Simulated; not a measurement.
# Formation energy of V_S in MgS

An S vacancy (V_S) in MgS (Fm3̄m), in a supercell of 54 atoms. The energies are PBEsol results of an electronic-structure code. Formation energies are given under S-rich conditions. Each straight piece belongs to one charge state, whose charge is the slope; dots mark the transition levels.

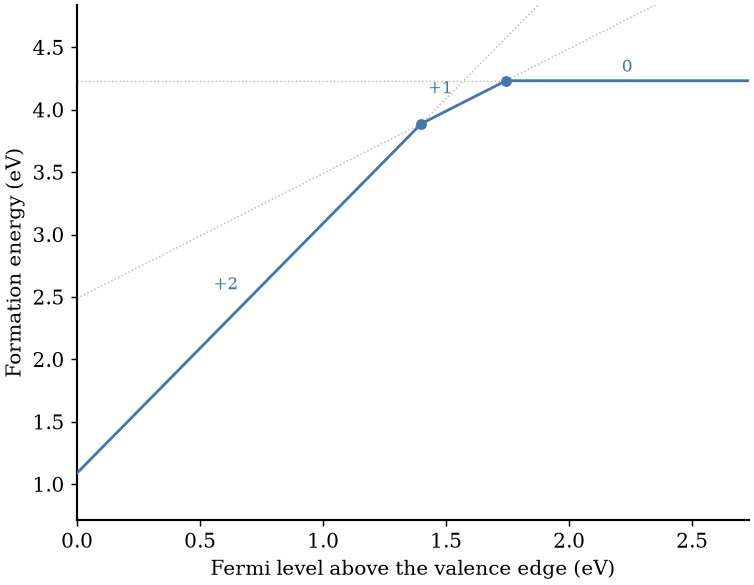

## Exercises

1. Which charge state is the lowest with the Fermi level 0.5 eV above the valence edge, and what does the defect cost there?
2. Where is the level ε(+2/+1)?

## Answers

1. +2, at 2.09 eV.
2. 1.40 eV above the valence edge, which is 1.33 eV below the conduction edge.

Charge states from +2 to 0 were run. The corrections for finite cell size reach 0.09 eV. PBEsol gives a gap of 2.73 eV, probably less than the measured one, and it can misplace deep levels by several tenths of an eV. Each limit is set by that element alone; where another compound of these elements is stable, the true range is narrower.

Unless a measurement is named, the values are calculated.

Wall times in the study that this comes from, which may hold more runs than are used here, all on 4 threads of Arm Neoverse V1, shared host:

| run | level | formula | atoms | charge | k-mesh | cutoff | runs | wall time |
| --- | --- | --- | --- | --- | --- | --- | --- | --- |
| relaxation of atoms | PBEsol | Mg27S26 | 53 | 0 | 1×1×1 | 420 eV | 1 | 20 s |
| relaxation of atoms | PBEsol, spin-polarised | Mg27S26 | 53 | +1 | 1×1×1 | 420 eV | 1 | 49 s |
| relaxation of atoms | PBEsol | Mg27S26 | 53 | +2 | 1×1×1 | 420 eV | 1 | 30 s |
| SCF and bands | PBEsol | MgS | 2 | 0 | 3×3×3 | 420 eV | 1 | 0.91 s |
| SCF, from a saved state | PBEsol | Mg27S26 | 53 | 0 | 2×2×2 | 420 eV | 3 | 74 to 88 s each |
| SCF and fields at the nuclei, from a saved state | PBEsol, spin-polarised | Mg27S26 | 53 | +1 | 2×2×2 | 420 eV | 1 | 2.8 min |
| SCF, from a saved state | PBEsol | Mg27S26 | 53 | +2 | 2×2×2 | 420 eV | 1 | 94 s |
| SCF and bands | PBEsol | MgS | 2 | 0 | 6×6×6 | 420 eV | 1 | 1.4 s |
| place-levels (post-processing) | PBEsol | Mg27S26 | 53 | 0 | – | – | 1 | 0.33 s |

Each time is that of one step. Some steps read the files of earlier runs, which need not all be listed here.
